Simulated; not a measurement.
## Molecular dynamics of GaSiNH₆O (part 1 of 2)

GaSiNH₆O, computed with RKS BLYP/6-31G*.

The geometry comes from this level: PBE0-D4/def2-TZVP. Figures and captions count atoms from 1; the log counts them from 0 in places.

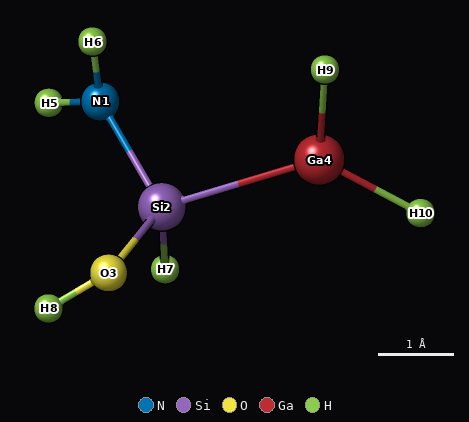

Fig. 1: The structure as given in the input (ball-and-stick view, seen at a tilt; atoms are numbered from 1 in the order of the input). Sticks mark near contacts. Bond lengths as drawn: Ga–H 1.57 to 1.58 Å, Ga–Si 2.41 Å, H–N 1.01 Å, H–O 0.96 Å, H–Si 1.49 Å, N–Si 1.72 Å and O–Si 1.66 Å.

**Results in brief**

| quantity | value |
| --- | --- |
| outcome | finished |
| mean temperature over the second half | 163 K |
| trajectory | 20 steps, 20 fs |
| ensemble | nvt_nose_hoover |
| temperature in the input | 300 K |
| time step | 1 fs |
| potential energy (last step) | −63883.9503 eV |
| SCF solution under orbital rotations (last step) | stable |
| largest force (length of the vector) (last step) | 1.664 eV/Å |
| dipole moment (last step) | 3.03 D |
| hardware | 4 threads of Arm Neoverse V2, 23 GiB of memory available, shared host |
| wall time | 20 s (CPU time 73 s) |
| peak memory | 0.16 GiB |

**Remarks**

So short a trajectory is not equilibrated. The temperature stays far from the 300 K of the thermostat over the second half: the run isn't equilibrated.

**Input file**
```yaml
crystal:
  periodic: [false, false, false]
  atoms:
    - {symbol: N, position_ang: [-1.446338, -0.100375, -0.784696]}
    - {symbol: Si, position_ang: [0.179511, -0.419036, -0.339693]}
    - {symbol: O, position_ang: [0.436529, -1.662866, 0.731335]}
    - {symbol: Ga, position_ang: [1.060008, 1.492828, 0.828890]}
    - {symbol: H, position_ang: [-1.890629, -0.559089, -1.563044]}
    - {symbol: H, position_ang: [-2.119403, 0.258383, -0.127571]}
    - {symbol: H, position_ang: [0.823820, -0.772091, -1.639259]}
    - {symbol: H, position_ang: [0.283837, -2.558235, 0.422642]}
    - {symbol: H, position_ang: [0.202108, 2.199097, 1.949749]}
    - {symbol: H, position_ang: [2.470578, 2.121373, 0.521656]}
basis:
  gaussian: {orbitals: "6-31G*"}
hamiltonian: {xc: {name: BLYP}}
md: {timestep: 1 fs, n_steps: 20, ensemble: nvt_nose_hoover, temperature: 300, initial_velocities: maxwell_boltzmann, seed: 92}
```

Launched with:
```bash
dft run in.yaml --threads 4 --pin off --events-out ev --progress --plain --max-ram 10444MiB
```

**Log**
```
Functional definition: BLYP
  name "BLYP"
  cite "Becke, Phys. Rev. A 38, 3098 (1988) doi:10.1103/PhysRevA.38.3098"
  cite "Lee, Yang & Parr, Phys. Rev. B 37, 785 (1988) doi:10.1103/PhysRevB.37.785"
  parameter beta = 0.0042
  parameter a = 0.04918
  parameter b = 0.132
  parameter c = 0.2533
  parameter d = 0.349
  exchange = b88_x(beta = beta)
  correlation = lyp_c(a = a, b = b, c = c, d = d)
1185 factors; their error is unknown
mean field evaluation 1: about -63870.3679 eV, gradient 8.8e1 eV
mean field evaluation 2: about -63782.3611 eV, gradient 1.9e2 eV
mean field evaluation 4: about -63883.8687 eV, gradient 9.5e0 eV
mean field evaluation 8: about -63884.1218 eV, gradient 1.6e-1 eV
mean field evaluation 16: about -63884.0706 eV, gradient 4.7e-4 eV
mean field -63884.07055783 eV, -2347.6962908221 hartree, gradient 2.3e-5 eV, S^2 0.000000; 0 other end points of the search recorded, 0 dependent functions left out
the calculation of the forces begins
reference -63884.07094093 eV, -2347.6963049007 hartree; 33, 33 occupied and 63, 63 virtual orbitals, 1185 factors
md step     0: t =     0.00 fs  T =   300.0 K  F+E_penalty+E_count = -63884.07055783 eV  E_kin = 0.310224 eV  conserved = -63883.76033384 eV  (29 SCF iters)
these checks for a lower state are left out or cut short: starts, cluster_reference, orbital_swaps, neighbouring_geometries, increment
1185 factors; their error is unknown
mean field -63884.07695222 eV, -2347.6965258116 hartree, gradient 4.9e-6 eV, S^2 0.000000; 0 other end points of the search recorded, 0 dependent functions left out
[... from here on the field's lines of each further geometry are left out, up to the last ...]
md step     1: t =     1.00 fs  T =   307.2 K  F+E_penalty+E_count = -63884.07695222 eV  E_kin = 0.317631 eV  conserved = -63883.75932071 eV  (31 SCF iters)
md step     2: t =     2.00 fs  T =   230.8 K  F+E_penalty+E_count = -63883.99034497 eV  E_kin = 0.238683 eV  conserved = -63883.75166177 eV  (30 SCF iters)
md step     3: t =     3.00 fs  T =   167.2 K  F+E_penalty+E_count = -63883.92031998 eV  E_kin = 0.172919 eV  conserved = -63883.74741021 eV  (32 SCF iters)
md step     4: t =     4.00 fs  T =   176.2 K  F+E_penalty+E_count = -63883.93209032 eV  E_kin = 0.182247 eV  conserved = -63883.74987542 eV  (31 SCF iters)
md step     5: t =     5.00 fs  T =   223.0 K  F+E_penalty+E_count = -63883.98749335 eV  E_kin = 0.230596 eV  conserved = -63883.75697327 eV  (30 SCF iters)
md step     6: t =     6.00 fs  T =   218.4 K  F+E_penalty+E_count = -63883.98478190 eV  E_kin = 0.225797 eV  conserved = -63883.75912039 eV  (30 SCF iters)
md step     7: t =     7.00 fs  T =   152.9 K  F+E_penalty+E_count = -63883.90673027 eV  E_kin = 0.158080 eV  conserved = -63883.74884801 eV  (29 SCF iters)
md step     8: t =     8.00 fs  T =   145.5 K  F+E_penalty+E_count = -63883.89636071 eV  E_kin = 0.150459 eV  conserved = -63883.74616375 eV  (28 SCF iters)
md step     9: t =     9.00 fs  T =   223.7 K  F+E_penalty+E_count = -63883.98828254 eV  E_kin = 0.231324 eV  conserved = -63883.75731914 eV  (30 SCF iters)
md step    10: t =    10.00 fs  T =   261.7 K  F+E_penalty+E_count = -63884.03028544 eV  E_kin = 0.270623 eV  conserved = -63883.76016619 eV  (30 SCF iters)
md step    11: t =    11.00 fs  T =   208.5 K  F+E_penalty+E_count = -63883.96904431 eV  E_kin = 0.215612 eV  conserved = -63883.75408136 eV  (30 SCF iters)
md step    12: t =    12.00 fs  T =   135.5 K  F+E_penalty+E_count = -63883.88802108 eV  E_kin = 0.140142 eV  conserved = -63883.74864586 eV  (30 SCF iters)
md step    13: t =    13.00 fs  T =   117.8 K  F+E_penalty+E_count = -63883.86980149 eV  E_kin = 0.121842 eV  conserved = -63883.74882776 eV  (32 SCF iters)
md step    14: t =    14.00 fs  T =   152.6 K  F+E_penalty+E_count = -63883.91147646 eV  E_kin = 0.157848 eV  conserved = -63883.75462092 eV  (32 SCF iters)
md step    15: t =    15.00 fs  T =   164.9 K  F+E_penalty+E_count = -63883.92847695 eV  E_kin = 0.170490 eV  conserved = -63883.75914272 eV  (31 SCF iters)
md step    16: t =    16.00 fs  T =   112.8 K  F+E_penalty+E_count = -63883.86755389 eV  E_kin = 0.116684 eV  conserved = -63883.75218093 eV  (31 SCF iters)
md step    17: t =    17.00 fs  T =    84.9 K  F+E_penalty+E_count = -63883.83204947 eV  E_kin = 0.087762 eV  conserved = -63883.74572229 eV  (32 SCF iters)
md step    18: t =    18.00 fs  T =   149.0 K  F+E_penalty+E_count = -63883.90663342 eV  E_kin = 0.154052 eV  conserved = -63883.75417994 eV  (31 SCF iters)
md step    19: t =    19.00 fs  T =   211.9 K  F+E_penalty+E_count = -63883.97732301 eV  E_kin = 0.219109 eV  conserved = -63883.76008487 eV  (29 SCF iters)
the calculation of the forces begins
reference -63883.95027028 eV, -2347.6918703359 hartree; 33, 33 occupied and 63, 63 virtual orbitals, 1185 factors
1185 factors; their error is unknown
mean field evaluation 192: about -63883.9499 eV, gradient 1.3e-1 eV
mean field -63883.94988810 eV, -2347.6918562910 hartree, gradient 1.0e-5 eV, S^2 0.000000; 1 other end points of the search recorded, 0 dependent functions left out
the calculation of the forces begins
reference -63883.95027028 eV, -2347.6918703359 hartree; 33, 33 occupied and 63, 63 virtual orbitals, 1185 factors
md step    20: t =    20.00 fs  T =   189.5 K  F+E_penalty+E_count = -63883.94988810 eV  E_kin = 0.195986 eV  conserved = -63883.75608861 eV  (30 SCF iters)
```

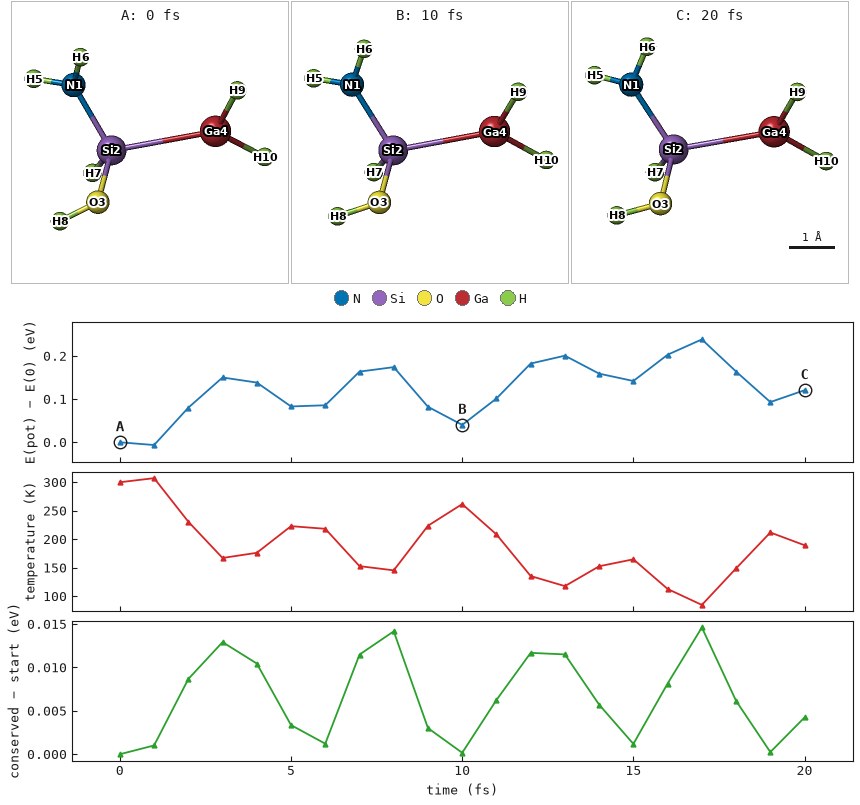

Fig. 2: Frames of the molecular dynamics (ball-and-stick, seen on its broad side) above the curves, on which the letters mark them. The trajectory kept here has 21 frames over 20 fs. The temperature starts at 300 K, ranges from 85 to 307 K and averages 163 K over the second half. The potential energy ends 0.121 eV above its first value. The conserved quantity stays within 0.015 eV. After an unweighted best fit of the last frame on the first, the root-mean-square displacement is 0.12 Å, and H6 has moved furthest (0.25 Å).

```
Total energy: -63883.95027028 eV, -2347.6918703359 hartree
Atom 0 at    -1.498002    -0.135846    -0.771211 Å, force    -0.045926     0.271062    -0.226253 eV/Å
Atom 1 at     0.201335    -0.360965    -0.348340 Å, force    -0.678905    -1.348882    -0.292927 eV/Å
Atom 2 at     0.483607    -1.644737     0.783522 Å, force    -0.716701    -0.812549    -1.088735 eV/Å
Atom 3 at     1.051352     1.466163     0.820615 Å, force     0.611089     0.832741     0.690619 eV/Å
Atom 4 at    -1.899372    -0.464882    -1.660203 Å, force     0.251670     0.088623     0.262780 eV/Å
Atom 5 at    -2.099584     0.591017    -0.359239 Å, force     0.284311    -0.365021     0.047493 eV/Å
Atom 6 at     0.865783    -0.705554    -1.667486 Å, force    -0.088059     0.001447     0.167735 eV/Å
Atom 7 at     0.119445    -2.536095     0.433837 Å, force     0.618170     1.421314     0.606603 eV/Å
Atom 8 at     0.211445     2.164312     1.997991 Å, force     0.004335    -0.014811    -0.126204 eV/Å
Atom 9 at     2.533927     2.072198     0.616894 Å, force    -0.239982    -0.073923    -0.041110 eV/Å
Dipole moment:    -0.450030    -0.115606    -0.425322 e Å
```

**Trajectory as extended XYZ (Å, eV, eV/Å), 21 frames, from step=0 to step=20**
```
10
Properties=species:S:1:pos:R:3:forces:R:3 step=0 time_fs=0.0 energy=-63884.07056 temperature=300.0
N    -1.4463   -0.1004   -0.7847   -0.0769   0.2854  -0.1828
Si    0.1795   -0.4190   -0.3397    0.4502   0.3232  -0.2948
O     0.4365   -1.6629    0.7313    0.3515   0.1588   1.0590
Ga    1.0600    1.4928    0.8289   -0.0406  -0.0896  -0.0598
H    -1.8906   -0.5591   -1.5630   -0.3028  -0.2644  -0.4964
H    -2.1194    0.2584   -0.1276   -0.4200   0.2073   0.4021
H     0.8238   -0.7721   -1.6393    0.0842   0.0144  -0.2353
H     0.2838   -2.5582    0.4226   -0.1501  -0.8895  -0.3326
H     0.2021    2.1991    1.9497   -0.1229   0.1334   0.1855
H     2.4706    2.1214    0.5217    0.2273   0.1210  -0.0448
10
Properties=species:S:1:pos:R:3:forces:R:3 step=1 time_fs=1.0 energy=-63884.07695 temperature=307.2
N    -1.4489   -0.1029   -0.7831   -0.8144   0.2022  -0.3071
Si    0.1822   -0.4164   -0.3376    0.2801   0.3323  -0.5101
O     0.4383   -1.6567    0.7318    0.1047  -1.5672   0.5918
Ga    1.0591    1.4907    0.8279    0.1395   0.1699   0.1010
H    -1.8860   -0.5732   -1.5882    0.0050   0.2400   0.3433
H    -2.1294    0.2971   -0.1233    0.1419  -0.2233  -0.2994
H     0.8262   -0.7703   -1.6422    0.0552   0.0351  -0.1697
H     0.2675   -2.5846    0.4058    0.1378   0.7718   0.2327
H     0.1956    2.2025    1.9682    0.0056   0.0347   0.0077
H     2.4957    2.1254    0.5264   -0.0555   0.0044   0.0099
10
Properties=species:S:1:pos:R:3:forces:R:3 step=2 time_fs=2.0 energy=-63883.99034 temperature=230.8
N    -1.4521   -0.1052   -0.7817   -1.2785   0.1853  -0.3872
Si    0.1849   -0.4136   -0.3357    0.1138   0.3214  -0.7236
O     0.4401   -1.6516    0.7327   -0.0669  -2.6053   0.3002
Ga    1.0581    1.4887    0.8269    0.3003   0.4104   0.2615
H    -1.8813   -0.5849   -1.6101    0.1972   0.6199   0.9663
H    -2.1380    0.3337   -0.1219    0.5593  -0.6009  -0.8201
H     0.8291   -0.7681   -1.6467    0.0181   0.0577  -0.0826
H     0.2524   -2.6035    0.3911    0.3410   1.7672   0.5910
H     0.1891    2.2062    1.9866    0.1227  -0.0574  -0.1594
H     2.5203    2.1294    0.5312   -0.3070  -0.0983   0.0539
10
Properties=species:S:1:pos:R:3:forces:R:3 step=3 time_fs=3.0 energy=-63883.92032 temperature=167.2
N    -1.4561   -0.1074   -0.7805   -1.3091   0.1979  -0.3929
Si    0.1877   -0.4108   -0.3340   -0.0486   0.3035  -0.9040
O     0.4419   -1.6479    0.7337   -0.1397  -2.9183   0.1859
Ga    1.0573    1.4867    0.8259    0.4331   0.6144   0.4063
H    -1.8747   -0.5908   -1.6227    0.2276   0.7924   1.2272
H    -2.1412    0.3646   -0.1283    0.7180  -0.8112  -1.0437
H     0.8321   -0.7654   -1.6521   -0.0203   0.0756   0.0116
H     0.2406   -2.6055    0.3821    0.4287   2.0587   0.7251
H     0.1838    2.2094    2.0036    0.2173  -0.1345  -0.3002
H     2.5419    2.1326    0.5365   -0.5070  -0.1786   0.0847
10
Properties=species:S:1:pos:R:3:forces:R:3 step=4 time_fs=4.0 energy=-63883.93209 temperature=176.2
N    -1.4610   -0.1095   -0.7797   -0.8994   0.2024  -0.3063
Si    0.1905   -0.4078   -0.3327   -0.2061   0.2860  -1.0303
O     0.4436   -1.6461    0.7349   -0.1042  -2.5660   0.2360
Ga    1.0564    1.4848    0.8250    0.5350   0.7734   0.5259
H    -1.8660   -0.5890   -1.6236    0.1031   0.7400   1.0935
H    -2.1376    0.3877   -0.1447    0.5996  -0.7994  -0.9577
H     0.8350   -0.7619   -1.6573   -0.0537   0.0845   0.0983
H     0.2329   -2.5878    0.3800    0.3892   1.7045   0.6446
H     0.1806    2.2113    2.0177    0.2837  -0.1917  -0.4061
H     2.5587    2.1340    0.5426   -0.6472  -0.2338   0.1021
```
